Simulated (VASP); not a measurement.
# Born-charge calculation of GaN (part 1 of 2)

The run: Born-charge calculation of GaN (P6₃mc, 4 atoms in the cell). Method and program: Kohn-Sham DFT of a periodic cell, PBE, VASP PAW PBE potentials, recommended, no spin polarisation (VASP 6.6.1).

The structure derives from an entry of the Crystallography Open Database.

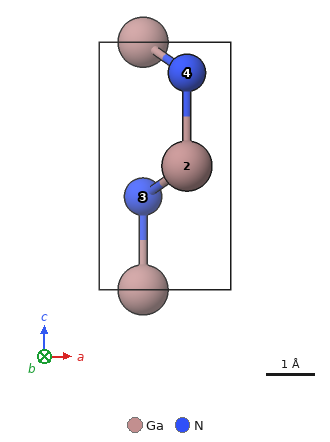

Fig. 1: The structure (ball-and-stick view of the cell of the calculation, along the b axis; atoms are numbered from 1 in the order of the input).

### Summary

```csv
quantity,value
outcome,converged
space group (tolerance 0.01 Å),P6₃mc (186)
electrons treated,36
Fermi energy of the self-consistent step,5.646 eV
gap on the k-point mesh,2.00 eV
"ε∞ (xx, yy, zz)","5.67, 5.67, 5.87"
hardware,"4 threads of Intel Xeon @ 2.50GHz (Skylake/Cascade Lake), 64 GiB of memory available, shared host"
wall time,8.7 min (CPU time 35 min)
peak memory,0.58 GiB
```

### INCAR
```
PREC     = Accurate       # precision mode
ENCUT    = 350            # plane-wave cutoff, eV
EDIFF    = 1E-8           # SCF threshold, eV
ISMEAR   = 0              # smearing method
SIGMA    = 0.02           # smearing width, eV
LREAL    = F              # projectors in reciprocal space
LASPH    = T              # aspherical terms in the spheres
NELM     = 100            # most SCF steps
ALGO     = Fast           # electronic algorithm
ISIF     = 2              # what is computed and relaxed
LWAVE    = F              # write WAVECAR
LCHARG   = F              # write CHGCAR
GGA      = PE             # functional
LEPSILON = T              # dielectric tensor by DFPT
IBRION   = 8              # ionic algorithm
NSW      = 1              # ionic steps
KPAR     = 4
```

### KPOINTS
```
regular mesh
0
Gamma
  12 12 6
```

### POSCAR
```
GaN                                     
1.0
    3.1685038800     -0.0000000000     -0.0000000000
   -1.5842519400      2.7440048480     -0.0000000000
   -0.0000000000      0.0000000000      5.1626242400
  Ga              N             
     2     2
Direct
     0.3333333300000021    0.6666666699999979    0.9992154635488915
     0.6666666699999979    0.3333333300000021    0.4992154635488914
     0.3333333300000021    0.6666666699999979    0.3757845364511086
     0.6666666699999979    0.3333333300000021    0.8757845364511085
```

Run as:
```bash
cat potpaw_PBE.64/Ga_d/POTCAR potpaw_PBE.64/N/POTCAR > POTCAR
mpirun -np 4 vasp_std > vasp.out
```

### OSZICAR
```
N       E                     dE             d eps       ncg     rms          rms(c)
DAV:   1     0.232192041036E+03    0.23219E+03   -0.14743E+04  3552   0.244E+03
DAV:   2    -0.129923563218E+01   -0.23349E+03   -0.22591E+03  3816   0.440E+02
DAV:   3    -0.272872647065E+02   -0.25988E+02   -0.25824E+02  3788   0.133E+02
DAV:   4    -0.281331153480E+02   -0.84585E+00   -0.84376E+00  4666   0.255E+01
DAV:   5    -0.281453237277E+02   -0.12208E-01   -0.12204E-01  3790   0.273E+00    0.107E+01
RMM:   6    -0.240737615404E+02    0.40716E+01   -0.12098E+01  3940   0.194E+01    0.348E+00
RMM:   7    -0.242514804818E+02   -0.17772E+00   -0.27290E+00  4126   0.931E+00    0.269E+00
RMM:   8    -0.242456858754E+02    0.57946E-02   -0.24468E-01  3849   0.380E+00    0.616E-01
RMM:   9    -0.242387628642E+02    0.69230E-02   -0.82817E-02  4888   0.164E+00    0.300E-01
RMM:  10    -0.242431349672E+02   -0.43721E-02   -0.58023E-02  4004   0.119E+00    0.366E-01
[... 226 further cycles ...]
RMM:  26    -0.244490916251E+00    0.71427E-09   -0.15204E-06 11284   0.173E-03    0.834E-07
RMM:  27    -0.244490927025E+00   -0.10775E-07    0.69173E-07 11355   0.173E-03    0.211E-06
RMM:  28    -0.244490911556E+00    0.15469E-07   -0.15798E-06 11438   0.173E-03    0.715E-07
RMM:  29    -0.244490919600E+00   -0.80436E-08    0.59386E-07 11503   0.173E-03    0.153E-06
RMM:  30    -0.244490925342E+00   -0.57418E-08   -0.21377E-06 11552   0.173E-03    0.943E-07
RMM:  31    -0.244490913405E+00    0.11937E-07    0.50056E-07 11632   0.173E-03    0.139E-06
RMM:  32    -0.244490912454E+00    0.95110E-09   -0.21360E-06 11648   0.173E-03    0.111E-06
RMM:  33    -0.244490924281E+00   -0.11826E-07    0.13041E-07 11734   0.173E-03    0.125E-06
RMM:  34    -0.244490912760E+00    0.11520E-07   -0.23130E-06 11745   0.173E-03    0.785E-07
RMM:  35    -0.244490914886E+00   -0.21263E-08    0.45635E-08 11831   0.173E-03    0.111E-06
 Linear response finished
```

### Parts of OUTCAR
```
PREC = Accurate
   ENCUT = 350
   EDIFF = 1E-8
   ISMEAR = 0
   LREAL = F
   LASPH = T
   NELM = 100
   ISIF = 2
   GGA = PE
   LEPSILON = T
   IBRION = 8
   NSW = 1

 ion  position               nearest neighbor table
   1  0.333  0.667  0.999-   4 1.94   4 1.94   4 1.94   3 1.94
   2  0.667  0.333  0.499-   3 1.94   3 1.94   3 1.94   4 1.94
   3  0.333  0.667  0.376-   2 1.94   2 1.94   2 1.94   1 1.94
   4  0.667  0.333  0.876-   1 1.94   1 1.94   1 1.94   2 1.94

  LATTYP: Found a hexagonal cell.
 ALAT       =     3.1685038800
 C/A-ratio  =     1.6293570832

  Lattice vectors:

 A1 = (   3.1685038800,   0.0000000000,   0.0000000000)
 A2 = (  -1.5842519400,   2.7440048480,   0.0000000000)
 A3 = (   0.0000000000,   0.0000000000,   5.1626242400)

Analysis of symmetry for initial positions (statically):
=====================================================================
 Subroutine PRICEL returns:
 Original cell was already a primitive cell.

 Routine SETGRP: Setting up the symmetry group for a
 hexagonal supercell.

 Subroutine GETGRP returns: Found 12 space group operations
 (whereof  6 operations were pure point group operations)
 out of a pool of 24 trial point group operations.

The static configuration has the point symmetry C_3v.
 The point group associated with its full space group is C_6v.

Analysis of symmetry for dynamics (positions and initial velocities):
=====================================================================
 Subroutine PRICEL returns:
 Original cell was already a primitive cell.

 Routine SETGRP: Setting up the symmetry group for a
 hexagonal supercell.

 Subroutine GETGRP returns: Found 12 space group operations
 (whereof  6 operations were pure point group operations)
 out of a pool of 24 trial point group operations.

The dynamic configuration has the point symmetry C_3v.
 The point group associated with its full space group is C_6v.

 Subroutine INISYM returns: Found 12 space group operations
 (whereof  6 operations are pure point group operations),
 and found     1 'primitive' translations

----------------------------------------------------------------------------------------

                                     Primitive cell

  volume of cell :      44.8859

  direct lattice vectors                    reciprocal lattice vectors
     3.168503880  0.000000000  0.000000000     0.315606368  0.182215422  0.000000000
    -1.584251940  2.744004848  0.000000000     0.000000000  0.364430843  0.000000000
     0.000000000  0.000000000  5.162624240     0.000000000  0.000000000  0.193699939

  length of vectors
     3.168503880  3.168503876  5.162624240     0.364430843  0.364430843  0.193699939

  position of ions in fractional coordinates (direct lattice)
     0.333333330  0.666666670  0.999215464
     0.666666670  0.333333330  0.499215464
     0.333333330  0.666666670  0.375784536
     0.666666670  0.333333330  0.875784536

  ion indices of the primitive-cell ions
   primitive index   ion index
                 1           1
                 2           2
                 3           3
                 4           4

----------------------------------------------------------------------------------------

 KPOINTS: regular mesh

Automatic generation of k-mesh.
 Grid dimensions read from file:
 generate k-points for:   12   12    6

 Generating k-lattice:

  Cartesian coordinates                     Fractional coordinates (reciprocal lattice)
     0.026300531  0.015184618  0.000000000     0.083333333 -0.000000000  0.000000000
     0.000000000  0.030369237  0.000000000     0.000000000  0.083333333  0.000000000
     0.000000000  0.000000000  0.032283323     0.000000000  0.000000000  0.166666667

  Length of vectors
     0.030369237  0.030369237  0.032283323

  Shift w.r.t. Gamma in fractional coordinates (k-lattice)
     0.000000000  0.000000000  0.000000000

 Subroutine IBZKPT returns following result:
 ===========================================

 Found     76 irreducible k-points:

 Following reciprocal coordinates:
            Coordinates               Weight
  0.000000  0.000000  0.000000      1.000000
  0.083333  0.000000  0.000000      6.000000
  0.166667  0.000000  0.000000      6.000000
  0.250000  0.000000  0.000000      6.000000
  0.333333 -0.000000  0.000000      6.000000
  0.416667 -0.000000  0.000000      6.000000
  0.500000  0.000000  0.000000      3.000000
  0.083333  0.083333  0.000000      6.000000
  0.166667  0.083333  0.000000     12.000000
  0.250000  0.083333  0.000000     12.000000
  0.333333  0.083333  0.000000     12.000000
  0.416667  0.083333  0.000000     12.000000
  0.166667  0.166667  0.000000      6.000000
  0.250000  0.166667  0.000000     12.000000
  0.333333  0.166667  0.000000     12.000000
  0.416667  0.166667  0.000000      6.000000
  0.250000  0.250000  0.000000      6.000000
  0.333333  0.250000  0.000000     12.000000
  0.333333  0.333333  0.000000      2.000000
  0.000000  0.000000  0.166667      2.000000
  0.083333  0.000000  0.166667     12.000000
  0.166667  0.000000  0.166667     12.000000
  0.250000  0.000000  0.166667     12.000000
  0.333333 -0.000000  0.166667     12.000000
 [... further k-points ...]
   k-points           NKPTS =     76   k-points in BZ     NKDIM =     76   number of bands    NBANDS=     22
   number of dos      NEDOS =    301   number of ions     NIONS =      4
   total plane-waves  NPLWV =  12800
   dimension x,y,z NGX =    20 NGY =   20 NGZ =   32
   dimension x,y,z NGXF=    40 NGYF=   40 NGZF=   64
   ions per type =               2   2
   NGX,Y,Z   is equivalent  to a cutoff of  10.49, 10.49, 10.30 a.u.
   NGXF,Y,Z  is equivalent  to a cutoff of  20.99, 20.99, 20.61 a.u.
 SYSTEM =  unknown system
   PREC   = accura    normal or accurate (medium, high low for compatibility)
   ISTART =      0    job   : 0-new  1-cont  2-samecut
   ICHARG =      2    charge: 1-file 2-atom 10-const
   ISPIN  =      1    spin polarized calculation?
   LNONCOLLINEAR =      F non collinear calculations
   LSORBIT =      F    spin-orbit coupling
   LASPH  =      T    aspherical Exc in radial PAW
   ENCUT  =  350.0 eV  25.72 Ry    5.07 a.u.   4.83  4.83  7.88*2*pi/ulx,y,z
   NELM   =    100;   NELMIN=  2; NELMDL= -5     # of ELM steps
   EDIFF  = 0.1E-07   stopping-criterion for ELM
   LREAL  =      F    real-space projection
   EDIFFG = 0.1E-06   stopping-criterion for IOM
   NSW    =      1    number of steps for IOM
   IBRION =      8    ionic relax: 0-MD 1-quasi-New 2-CG
   NFREE  =      0    steps in history (QN), initial steepest desc. (CG)
   ISIF   =      2    stress and relaxation
   ISYM   =      2    0-nonsym 1-usesym 2-fastsym
   POTIM  = 0.5000    time-step for ionic-motion
   TEBEG  =    0.0;   TEEND  =   0.0 temperature during run
   PSTRESS=    0.0 pullay stress
   NELECT =      36.0000    total number of electrons
   NUPDOWN=      -1.0000    fix difference up-down
   EMIN   =  10.00;   EMAX   =-10.00  energy-range for DOS
   EFERMI =   0.00;   METHOD = LEGACY
   ISMEAR =     0;   SIGMA  =   0.02  broadening in eV -4-tet -1-fermi 0-gaus
   EFERMI_NEDOS =   21; number of points for ismear=-14 and -15
   IALGO  =     68    algorithm
   IMIX   =      4    mixing-type and parameters
     AMIX     =   0.40;   BMIX     =  1.00
     AMIX_MAG =   1.60;   BMIX_MAG =  1.00
  volume/ion in A,a.u.               =      11.22        75.73
  Fermi-wavevector in a.u.,A,eV,Ry     =   1.521035  2.874339 31.477712  2.313547
  Thomas-Fermi vector in A             =   2.629804
   LORBIT       =      0    0 simple, 1 ext, 2 COOP (PROOUT), +10 PAW based schemes
   GGA     = PE    functional components
   LHFCALC =     F    Hartree Fock is set to
   AEXX    =    0.0000 exact exchange contribution
   IVDW    =     0    specifies the selected vdW correction
   LEPSILON=     T    determine dielectric tensor
   LRPA    =     F    only Hartree local field effects (RPA)
 non-spin polarized calculation
 RMM-DIIS sequential band-by-band and
 Gauss-broadening in eV      SIGMA  =   0.02
  energy-cutoff  :      350.00
  volume of cell :       44.89
 maximum number of plane-waves:       687
 NGX is ok and might be reduce to    20
   NGX =  9   NGY =  9   NGZ = 15

--------------------------------------- Ionic step        1  -------------------------------------------

 number of electron      35.9999966 magnetization

 E-fermi :   5.6458     XC(G=0): -11.7669     alpha+bet :-13.6441

 val. band max:        5.5212233667   @ k =   0.0000   0.0000   0.0000
 cond. band min:       7.5180225358   @ k =   0.0000   0.0000   0.0000
 fundamental gap:      1.9967991690
 Fermi energy:         5.6458329738

 k-point     1 :       0.0000    0.0000    0.0000
  band No.  band energies     occupation
      1     -10.6482      2.00000
      2      -9.6572      2.00000
      3      -7.9206      2.00000
      4      -7.9047      2.00000
      5      -7.9047      2.00000
      6      -7.8395      2.00000
      7      -7.8395      2.00000
      8      -7.6342      2.00000
      9      -7.6342      2.00000
     10      -7.5317      2.00000
     11      -7.5317      2.00000
     12      -6.3262      2.00000
     13      -1.6643      2.00000
     14       4.4552      2.00000
     15       4.4552      2.00000
     16       5.4896      2.00000
     17       5.5212      2.00000
     18       5.5212      2.00000
     19       7.5180      0.00000
     20       9.8778      0.00000
     21      14.8340      0.00000
     22      15.5708      0.00000

 k-point     2 :       0.0833    0.0000    0.0000
  band No.  band energies     occupation
      1     -10.5771      2.00000
      2      -9.6374      2.00000
      3      -7.9142      2.00000
      4      -7.8940      2.00000
      5      -7.8828      2.00000
      6      -7.8314      2.00000
      7      -7.8250      2.00000
      8      -7.6403      2.00000
      9      -7.6350      2.00000
     10      -7.5443      2.00000
     11      -7.5298      2.00000
     12      -6.2776      2.00000
     13      -1.5600      2.00000
     14       3.9453      2.00000
     15       4.3165      2.00000
     16       4.9015      2.00000
     17       5.4209      2.00000
     18       5.4596      2.00000
     19       8.0929      0.00000
     20      10.3224      0.00000
     21      14.6872      0.00000
     22      15.0549      0.00000

 k-point     3 :       0.1667    0.0000    0.0000
  band No.  band energies     occupation
      1     -10.3821      2.00000
      2      -9.5889      2.00000
      3      -7.8888      2.00000
      4      -7.8678      2.00000
      5      -7.8255      2.00000
      6      -7.7935      2.00000
      7      -7.7853      2.00000
      8      -7.6571      2.00000
      9      -7.6330      2.00000
     10      -7.5714      2.00000
     11      -7.5254      2.00000
     12      -6.1420      2.00000
     13      -1.2661      2.00000
     14       2.7663      2.00000
     15       3.7968      2.00000
     16       3.9489      2.00000
     17       5.2027      2.00000
     18       5.2816      2.00000
     19       9.0447      0.00000
     20      11.1754      0.00000
     21      13.8279      0.00000
     22      14.7341      0.00000

 k-point     4 :       0.2500    0.0000    0.0000
  band No.  band energies     occupation
      1     -10.1210      2.00000
      2      -9.5348      2.00000
      3      -7.8624      2.00000
      4      -7.8420      2.00000
      5      -7.7759      2.00000
      6      -7.7316      2.00000
      7      -7.6779      2.00000
      8      -7.6667      2.00000
      9      -7.6179      2.00000
     10      -7.5580      2.00000
     11      -7.5199      2.00000
     12      -5.9498      2.00000
     13      -0.8291      2.00000
     14       1.4634      2.00000
     15       2.6289      2.00000
     16       3.4946      2.00000
     17       4.7996      2.00000
     18       5.0198      2.00000
     19       9.8954      0.00000
     20      11.5627      0.00000
     21      13.1264      0.00000
     22      14.3248      0.00000

 k-point     5 :       0.3333   -0.0000    0.0000
  band No.  band energies     occupation
      1      -9.8781      2.00000
      2      -9.4948      2.00000
      3      -7.8496      2.00000
      4      -7.8288      2.00000
      5      -7.7437      2.00000
      6      -7.6795      2.00000
      7      -7.6766      2.00000
      8      -7.6441      2.00000
      9      -7.5865      2.00000
     10      -7.5132      2.00000
     11      -7.2600      2.00000
     12      -5.7760      2.00000
     13      -0.5107      2.00000
     14       0.5420      2.00000
     15       1.5757      2.00000
     16       3.0932      2.00000
     17       4.2341      2.00000
     18       4.7535      2.00000
     19      10.4773      0.00000
     20      11.3534      0.00000
     21      12.4201      0.00000
     22      14.1479      0.00000

 [... the levels of 18 k-points are left out ...]
```
